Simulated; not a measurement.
**Run report: C₂H₉BFGaSeSi, molecular dynamics (part 1 of 4)**

C₂H₉BFGaSeSi, computed with RKS r2SCAN/def2-SVP.

The geometry comes from this level: PBE0-D4/def2-TZVP. Figures and captions count atoms from 1; the log counts them from 0 in places.

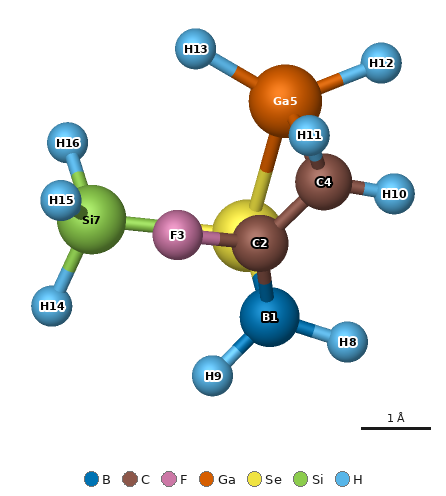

Figure 1. The starting structure (ball-and-stick view, seen at a tilt; atoms are numbered from 1 in the order of the input). Sticks mark near contacts.

The input:
```yaml
crystal:
  periodic: [false, false, false]
  atoms:
    - {symbol: B, position_ang: [-0.562287, -1.559930, -0.327542]}
    - {symbol: C, position_ang: [0.736131, -0.822225, -0.889558]}
    - {symbol: F, position_ang: [1.815383, -0.830286, -0.106930]}
    - {symbol: C, position_ang: [0.842843, -0.079806, -2.026957]}
    - {symbol: Ga, position_ang: [-0.226455, 1.564123, -0.835951]}
    - {symbol: Se, position_ang: [-1.624860, 0.053295, 0.589103]}
    - {symbol: Si, position_ang: [-0.413815, 0.301414, 2.524172]}
    - {symbol: H, position_ang: [-1.305502, -1.895935, -1.211655]}
    - {symbol: H, position_ang: [-0.330178, -2.381306, 0.516017]}
    - {symbol: H, position_ang: [0.074701, -0.194735, -2.780981]}
    - {symbol: H, position_ang: [1.791809, 0.363011, -2.312227]}
    - {symbol: H, position_ang: [-1.106719, 2.181071, -1.965550]}
    - {symbol: H, position_ang: [0.872495, 2.234208, 0.048540]}
    - {symbol: H, position_ang: [-0.840916, -0.778503, 3.445104]}
    - {symbol: H, position_ang: [1.036378, 0.216289, 2.246153]}
    - {symbol: H, position_ang: [-0.759006, 1.629326, 3.088283]}
basis:
  gaussian: {orbitals: def2-SVP}
hamiltonian: {xc: {name: r2SCAN}}
md: {timestep: 1 fs, n_steps: 50, ensemble: nve, temperature: 1500, initial_velocities: maxwell_boltzmann, seed: 811}
```

Machine: 2 CPU threads, shared host.

Launch command:
```bash
dft run in.yaml --threads 2 --pin off --events-out ev --progress --plain --max-ram 32768MiB --backend cuda --devices 0, --max-vram 18GiB
```

The program's output:
```
Functional definition: r2SCAN
  name "r2SCAN"
  cite "Furness, Kaplan, Ning, Perdew & Sun, J. Phys. Chem. Lett. 11, 8208 (2020) doi:10.1021/acs.jpclett.0c02405"
  cite "Furness, Kaplan, Ning, Perdew & Sun, J. Phys. Chem. Lett. 11, 9248 (2020) doi:10.1021/acs.jpclett.0c03077"
  parent r2scan
  parameter k0 = 0.174
  parameter k1 = 0.065
  parameter a1 = 4.9479
  exchange = r2scan_x(k0 = k0, k1 = k1, a1 = a1)
  correlation = r2scan_c
2037 factors; their error is unknown
mean field evaluation 1: about -131186.9036 eV, gradient 5.5e1 eV
mean field evaluation 2: about -131178.0903 eV, gradient 7.8e1 eV
mean field evaluation 4: about -131194.5529 eV, gradient 6.0e0 eV
mean field evaluation 8: about -131194.6210 eV, gradient 4.2e-1 eV
mean field evaluation 16: about -131194.4352 eV, gradient 1.0e-3 eV
mean field -131194.43520236 eV, -4821.3065669047 hartree, gradient 2.8e-5 eV, S^2 0.000000; 0 other end points of the search recorded, 0 dependent functions left out
the calculation of the forces begins
reference -131194.43521610 eV, -4821.3065674094 hartree; 57, 57 occupied and 126, 126 virtual orbitals, 2037 factors
md step     0: t =     0.00 fs  T =  1500.0 K  F+E_penalty+E_count = -131194.43520236 eV  E_kin = 2.714460 eV  conserved = -131191.72074239 eV  (31 SCF iters)
these checks for a lower state are left out or cut short: starts, cluster_reference, orbital_swaps, neighbouring_geometries, increment
2037 factors; their error is unknown
mean field -131194.29899865 eV, -4821.3015615104 hartree, gradient 1.1e-5 eV, S^2 0.000000; 0 other end points of the search recorded, 0 dependent functions left out
the calculation of the forces begins
reference -131194.29901241 eV, -4821.3015620163 hartree; 57, 57 occupied and 126, 126 virtual orbitals, 2037 factors
md step     1: t =     1.00 fs  T =  1431.2 K  F+E_penalty+E_count = -131194.29899865 eV  E_kin = 2.589872 eV  conserved = -131191.70912683 eV  (31 SCF iters)
[... from here on the SCF iterations and repeated set-up lines of each step are left out, up to the last step ...]
md step     2: t =     2.00 fs  T =  1264.3 K  F+E_penalty+E_count = -131193.98382875 eV  E_kin = 2.287855 eV  conserved = -131191.69597418 eV  (31 SCF iters)
md step     3: t =     3.00 fs  T =  1105.9 K  F+E_penalty+E_count = -131193.69016879 eV  E_kin = 2.001286 eV  conserved = -131191.68888245 eV  (32 SCF iters)
md step     4: t =     4.00 fs  T =  1020.2 K  F+E_penalty+E_count = -131193.53392218 eV  E_kin = 1.846165 eV  conserved = -131191.68775737 eV  (32 SCF iters)
md step     5: t =     5.00 fs  T =  1016.6 K  F+E_penalty+E_count = -131193.53282074 eV  E_kin = 1.839604 eV  conserved = -131191.69321628 eV  (32 SCF iters)
md step     6: t =     6.00 fs  T =  1046.3 K  F+E_penalty+E_count = -131193.59902722 eV  E_kin = 1.893359 eV  conserved = -131191.70566842 eV  (32 SCF iters)
md step     7: t =     7.00 fs  T =  1019.1 K  F+E_penalty+E_count = -131193.55684778 eV  E_kin = 1.844179 eV  conserved = -131191.71266875 eV  (31 SCF iters)
md step     8: t =     8.00 fs  T =   920.1 K  F+E_penalty+E_count = -131193.35590828 eV  E_kin = 1.665055 eV  conserved = -131191.69085363 eV  (31 SCF iters)
md step     9: t =     9.00 fs  T =   893.2 K  F+E_penalty+E_count = -131193.30383982 eV  E_kin = 1.616410 eV  conserved = -131191.68742940 eV  (32 SCF iters)
md step    10: t =    10.00 fs  T =   953.7 K  F+E_penalty+E_count = -131193.43887682 eV  E_kin = 1.725793 eV  conserved = -131191.71308356 eV  (31 SCF iters)
md step    11: t =    11.00 fs  T =   944.7 K  F+E_penalty+E_count = -131193.41802634 eV  E_kin = 1.709552 eV  conserved = -131191.70847480 eV  (32 SCF iters)
md step    12: t =    12.00 fs  T =   859.8 K  F+E_penalty+E_count = -131193.25071862 eV  E_kin = 1.555957 eV  conserved = -131191.69476156 eV  (32 SCF iters)
md step    13: t =    13.00 fs  T =   790.1 K  F+E_penalty+E_count = -131193.12006801 eV  E_kin = 1.429726 eV  conserved = -131191.69034244 eV  (32 SCF iters)
md step    14: t =    14.00 fs  T =   777.1 K  F+E_penalty+E_count = -131193.09842746 eV  E_kin = 1.406241 eV  conserved = -131191.69218605 eV  (32 SCF iters)
md step    15: t =    15.00 fs  T =   809.4 K  F+E_penalty+E_count = -131193.16047489 eV  E_kin = 1.464708 eV  conserved = -131191.69576665 eV  (32 SCF iters)
md step    16: t =    16.00 fs  T =   853.5 K  F+E_penalty+E_count = -131193.24616483 eV  E_kin = 1.544487 eV  conserved = -131191.70167832 eV  (32 SCF iters)
md step    17: t =    17.00 fs  T =   859.4 K  F+E_penalty+E_count = -131193.26384033 eV  E_kin = 1.555246 eV  conserved = -131191.70859422 eV  (32 SCF iters)
md step    18: t =    18.00 fs  T =   792.0 K  F+E_penalty+E_count = -131193.13443560 eV  E_kin = 1.433190 eV  conserved = -131191.70124601 eV  (32 SCF iters)
md step    19: t =    19.00 fs  T =   724.3 K  F+E_penalty+E_count = -131192.99308316 eV  E_kin = 1.310709 eV  conserved = -131191.68237381 eV  (32 SCF iters)
md step    20: t =    20.00 fs  T =   759.8 K  F+E_penalty+E_count = -131193.07237150 eV  E_kin = 1.374925 eV  conserved = -131191.69744689 eV  (32 SCF iters)
md step    21: t =    21.00 fs  T =   817.0 K  F+E_penalty+E_count = -131193.18860349 eV  E_kin = 1.478489 eV  conserved = -131191.71011433 eV  (32 SCF iters)
md step    22: t =    22.00 fs  T =   799.3 K  F+E_penalty+E_count = -131193.14863097 eV  E_kin = 1.446443 eV  conserved = -131191.70218765 eV  (32 SCF iters)
md step    23: t =    23.00 fs  T =   739.8 K  F+E_penalty+E_count = -131193.03489838 eV  E_kin = 1.338858 eV  conserved = -131191.69604016 eV  (32 SCF iters)
md step    24: t =    24.00 fs  T =   688.9 K  F+E_penalty+E_count = -131192.94048437 eV  E_kin = 1.246591 eV  conserved = -131191.69389287 eV  (32 SCF iters)
md step    25: t =    25.00 fs  T =   669.7 K  F+E_penalty+E_count = -131192.90398633 eV  E_kin = 1.211870 eV  conserved = -131191.69211603 eV  (32 SCF iters)
md step    26: t =    26.00 fs  T =   693.6 K  F+E_penalty+E_count = -131192.94884221 eV  E_kin = 1.255243 eV  conserved = -131191.69359899 eV  (31 SCF iters)
md step    27: t =    27.00 fs  T =   742.7 K  F+E_penalty+E_count = -131193.04611994 eV  E_kin = 1.344093 eV  conserved = -131191.70202666 eV  (32 SCF iters)
md step    28: t =    28.00 fs  T =   753.4 K  F+E_penalty+E_count = -131193.07418518 eV  E_kin = 1.363441 eV  conserved = -131191.71074394 eV  (32 SCF iters)
md step    29: t =    29.00 fs  T =   685.8 K  F+E_penalty+E_count = -131192.94015363 eV  E_kin = 1.241103 eV  conserved = -131191.69905082 eV  (32 SCF iters)
md step    30: t =    30.00 fs  T =   631.4 K  F+E_penalty+E_count = -131192.82879219 eV  E_kin = 1.142676 eV  conserved = -131191.68611654 eV  (32 SCF iters)
md step    31: t =    31.00 fs  T =   661.6 K  F+E_penalty+E_count = -131192.90073954 eV  E_kin = 1.197305 eV  conserved = -131191.70343426 eV  (32 SCF iters)
md step    32: t =    32.00 fs  T =   683.5 K  F+E_penalty+E_count = -131192.94208932 eV  E_kin = 1.236922 eV  conserved = -131191.70516722 eV  (32 SCF iters)
md step    33: t =    33.00 fs  T =   660.6 K  F+E_penalty+E_count = -131192.89160645 eV  E_kin = 1.195452 eV  conserved = -131191.69615469 eV  (32 SCF iters)
md step    34: t =    34.00 fs  T =   642.2 K  F+E_penalty+E_count = -131192.85665422 eV  E_kin = 1.162229 eV  conserved = -131191.69442541 eV  (32 SCF iters)
md step    35: t =    35.00 fs  T =   649.6 K  F+E_penalty+E_count = -131192.87016334 eV  E_kin = 1.175603 eV  conserved = -131191.69456077 eV  (32 SCF iters)
md step    36: t =    36.00 fs  T =   683.3 K  F+E_penalty+E_count = -131192.93066344 eV  E_kin = 1.236542 eV  conserved = -131191.69412135 eV  (32 SCF iters)
md step    37: t =    37.00 fs  T =   740.8 K  F+E_penalty+E_count = -131193.03769767 eV  E_kin = 1.340511 eV  conserved = -131191.69718625 eV  (32 SCF iters)
md step    38: t =    38.00 fs  T =   794.2 K  F+E_penalty+E_count = -131193.14167493 eV  E_kin = 1.437147 eV  conserved = -131191.70452839 eV  (32 SCF iters)
md step    39: t =    39.00 fs  T =   797.6 K  F+E_penalty+E_count = -131193.14777964 eV  E_kin = 1.443321 eV  conserved = -131191.70445826 eV  (32 SCF iters)
md step    40: t =    40.00 fs  T =   770.3 K  F+E_penalty+E_count = -131193.08382982 eV  E_kin = 1.393895 eV  conserved = -131191.68993516 eV  (34 SCF iters)
md step    41: t =    41.00 fs  T =   796.4 K  F+E_penalty+E_count = -131193.13671728 eV  E_kin = 1.441187 eV  conserved = -131191.69553050 eV  (32 SCF iters)
md step    42: t =    42.00 fs  T =   847.5 K  F+E_penalty+E_count = -131193.24150358 eV  E_kin = 1.533698 eV  conserved = -131191.70780556 eV  (32 SCF iters)
md step    43: t =    43.00 fs  T =   848.2 K  F+E_penalty+E_count = -131193.23685589 eV  E_kin = 1.534991 eV  conserved = -131191.70186508 eV  (32 SCF iters)
md step    44: t =    44.00 fs  T =   814.4 K  F+E_penalty+E_count = -131193.17423791 eV  E_kin = 1.473694 eV  conserved = -131191.70054366 eV  (32 SCF iters)
md step    45: t =    45.00 fs  T =   760.7 K  F+E_penalty+E_count = -131193.07698033 eV  E_kin = 1.376577 eV  conserved = -131191.70040350 eV  (32 SCF iters)
md step    46: t =    46.00 fs  T =   694.9 K  F+E_penalty+E_count = -131192.95210925 eV  E_kin = 1.257605 eV  conserved = -131191.69450417 eV  (32 SCF iters)
md step    47: t =    47.00 fs  T =   657.8 K  F+E_penalty+E_count = -131192.88050294 eV  E_kin = 1.190348 eV  conserved = -131191.69015454 eV  (32 SCF iters)
md step    48: t =    48.00 fs  T =   679.8 K  F+E_penalty+E_count = -131192.92343985 eV  E_kin = 1.230172 eV  conserved = -131191.69326743 eV  (32 SCF iters)
md step    49: t =    49.00 fs  T =   737.4 K  F+E_penalty+E_count = -131193.03581239 eV  E_kin = 1.334442 eV  conserved = -131191.70136990 eV  (33 SCF iters)
these checks for a lower state are left out or cut short: starts, cluster_reference, orbital_swaps, neighbouring_geometries, increment
2037 factors; their error is unknown
mean field evaluation 416: about -131193.1099 eV, gradient 1.1e-5 eV
mean field -131193.10986677 eV, -4821.2578617202 hartree, gradient 1.1e-5 eV, S^2 0.000000; 0 other end points of the search recorded, 0 dependent functions left out
the calculation of the forces begins
reference -131193.10988093 eV, -4821.2578622406 hartree; 57, 57 occupied and 126, 126 virtual orbitals, 2037 factors
2037 factors; their error is unknown
mean field -131193.10986677 eV, -4821.2578617202 hartree, gradient 1.3e-5 eV, S^2 0.000000; 1 other end points of the search recorded, 0 dependent functions left out
the calculation of the forces begins
reference -131193.10988093 eV, -4821.2578622406 hartree; 57, 57 occupied and 126, 126 virtual orbitals, 2037 factors
md step    50: t =    50.00 fs  T =   777.7 K  F+E_penalty+E_count = -131193.10986677 eV  E_kin = 1.407310 eV  conserved = -131191.70255725 eV  (34 SCF iters)
```

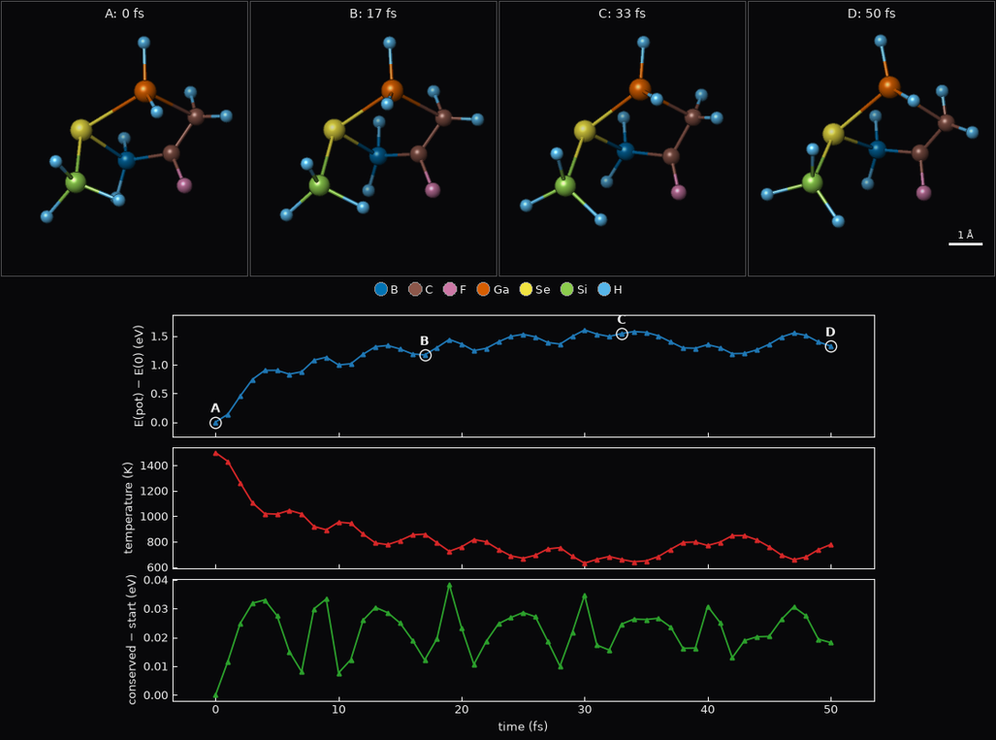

Figure 2. Frames of the molecular dynamics (ball-and-stick, seen at a tilt) above the curves, on which the letters mark them. The trajectory kept here has 51 frames over 50 fs. The temperature starts at 1500 K, ranges from 631 to 1500 K and averages 726 K over the second half. The potential energy ends 1.325 eV above its first value. The conserved quantity stays within 0.038 eV. After an unweighted best fit of the last frame on the first, the root-mean-square displacement is 0.56 Å, and H15 has moved furthest (1.01 Å).

```
Total energy: -131193.10988093 eV, -4821.2578622406 hartree
Atom 0 at    -0.656974    -1.525753    -0.744197 Å, force    -1.288293    -0.242323    -0.161775 eV/Å
Atom 1 at     0.704479    -0.977518    -1.100377 Å, force     2.556755     1.858864     1.523140 eV/Å
Atom 2 at     1.620124    -1.251833    -0.107332 Å, force     0.005282    -0.387607    -0.709797 eV/Å
Atom 3 at     1.098747     0.069360    -1.871882 Å, force     2.392355    -0.058812     1.083675 eV/Å
Atom 4 at    -0.406085     1.639560    -0.892492 Å, force    -0.326150    -0.348547    -0.169787 eV/Å
Atom 5 at    -1.392194    -0.010419     0.593307 Å, force    -0.247162     0.113221     1.286819 eV/Å
Atom 6 at    -0.519573     0.486478     2.827774 Å, force     0.236120     1.354872    -1.023275 eV/Å
Atom 7 at    -1.442554    -1.392775    -1.659730 Å, force    -0.351399    -0.150347     0.145610 eV/Å
Atom 8 at    -0.536941    -2.521564    -0.127876 Å, force    -0.398032    -0.832190     0.269555 eV/Å
Atom 9 at     0.400458     0.431408    -2.553953 Å, force    -1.038274     0.455827    -2.322098 eV/Å
Atom 10 at     2.156768     0.515000    -1.793928 Å, force    -1.680487    -0.677521    -0.195628 eV/Å
Atom 11 at    -1.541118     2.037062    -1.907248 Å, force     0.286455    -0.125484     0.057534 eV/Å
Atom 12 at     0.833965     2.377696    -0.462460 Å, force     0.472631     0.615920     0.443729 eV/Å
Atom 13 at    -1.560637    -0.018680     3.736976 Å, force    -0.144324    -0.221702     0.172869 eV/Å
Atom 14 at     0.879563     0.161271     3.324332 Å, force    -0.455900    -0.209629    -0.452869 eV/Å
Atom 15 at    -0.589401     2.053111     2.780176 Å, force    -0.019577    -1.144543     0.052300 eV/Å
Dipole moment:     0.131572     0.451445     0.237745 e Å
```

Trajectory as extended XYZ (Å, eV, eV/Å), 49 of the 51 frames kept, from step=0 to step=50:
```
16
Properties=species:S:1:pos:R:3:forces:R:3 step=0 time_fs=0.0 energy=-131194.43520 temperature=1500.0
B    -0.5623   -1.5599   -0.3275    0.0726   0.0913  -0.0008
C     0.7361   -0.8222   -0.8896   -0.0870  -0.3645   0.3058
F     1.8154   -0.8303   -0.1069    0.1860   0.0293   0.1928
C     0.8428   -0.0798   -2.0270   -0.1035   0.3638  -0.1446
Ga   -0.2265    1.5641   -0.8360    0.0816   0.0241  -0.1148
Se   -1.6249    0.0533    0.5891   -0.1847   0.0560  -0.0784
Si   -0.4138    0.3014    2.5242    0.0170   0.0176   0.0539
H    -1.3055   -1.8959   -1.2117   -0.1859  -0.0798  -0.1902
H    -0.3302   -2.3813    0.5160    0.0500  -0.1956   0.2014
H     0.0747   -0.1947   -2.7810   -0.2458  -0.0387  -0.2657
H     1.7918    0.3630   -2.3122    0.3335   0.1453  -0.0986
H    -1.1067    2.1811   -1.9655    0.0242  -0.0170   0.0530
H     0.8725    2.2342    0.0485   -0.0384  -0.0335  -0.0319
H    -0.8409   -0.7785    3.4451   -0.0384  -0.0971   0.0872
H     1.0364    0.2163    2.2462    0.1452  -0.0202  -0.0283
H    -0.7590    1.6293    3.0883   -0.0264   0.1189   0.0593
16
Properties=species:S:1:pos:R:3:forces:R:3 step=1 time_fs=1.0 energy=-131194.29900 temperature=1431.2
B    -0.5654   -1.5596   -0.3444    0.1170  -0.2370   0.1760
C     0.7468   -0.8260   -0.8805   -1.0094  -0.4631  -0.1250
F     1.8069   -0.8374   -0.1124    0.9729  -0.0743   0.7559
C     0.8473   -0.0848   -2.0130   -2.0210   0.4551  -1.9241
Ga   -0.2322    1.5635   -0.8364    0.5773   0.1160   0.4275
Se   -1.6184    0.0543    0.5836   -0.1914  -0.0576   0.1486
Si   -0.4145    0.3056    2.5405    0.2819   0.8936  -0.2487
H    -1.3054   -1.8892   -1.2400   -0.1275   0.0290  -0.1217
H    -0.3289   -2.4313    0.4672   -0.0494   0.0892   0.0882
H     0.0083   -0.1458   -2.8094    1.4030  -0.0860   1.3433
H     1.7832    0.3409   -2.3230    0.7388   0.3529  -0.1848
H    -1.1095    2.1664   -1.9426   -0.1584   0.1401  -0.2215
H     0.8472    2.2667    0.1043   -0.2871  -0.2374  -0.3369
H    -0.8464   -0.7383    3.4587   -0.1747  -0.4938   0.3818
H     1.0490    0.2213    2.2466   -0.1366  -0.0373   0.0575
H    -0.7399    1.6671    3.1262    0.0647  -0.3892  -0.2160
16
Properties=species:S:1:pos:R:3:forces:R:3 step=2 time_fs=2.0 energy=-131193.98383 temperature=1264.3
B    -0.5685   -1.5596   -0.3611    0.1374  -0.5967   0.3186
C     0.7567   -0.8301   -0.8716   -1.9775  -0.5113  -0.6537
F     1.7989   -0.8446   -0.1174    1.8300  -0.1822   1.3783
C     0.8500   -0.0895   -2.0007   -2.8549   0.8277  -2.9152
Ga   -0.2379    1.5628   -0.8368    0.9929   0.1815   0.9065
Se   -1.6120    0.0554    0.5782   -0.2080  -0.1713   0.3655
Si   -0.4152    0.3100    2.5568    0.5325   1.5770  -0.5381
H    -1.3064   -1.8822   -1.2696   -0.0461   0.1400  -0.0206
H    -0.3281   -2.4805    0.4191   -0.1474   0.3942  -0.0242
H    -0.0447   -0.0977   -2.8249    2.2713  -0.3071   2.1216
H     1.7816    0.3221   -2.3356    0.8184   0.4080  -0.1834
H    -1.1138    2.1532   -1.9217   -0.3391   0.2910  -0.4823
H     0.8192    2.2969    0.1569   -0.4557  -0.4050  -0.5988
H    -0.8536   -0.7029    3.4759   -0.2905  -0.8132   0.6246
H     1.0602    0.2259    2.2475   -0.3765  -0.0565   0.1387
H    -0.7201    1.7011    3.1620    0.1133  -0.7760  -0.4374
```

The run behind this (16 atoms in its input) needed 87 s (wall time) on one NVIDIA H100 GPU, with 2 threads of AMD EPYC 7R13. The machine and GPU were shared, so the time is rough. The program was a development build.
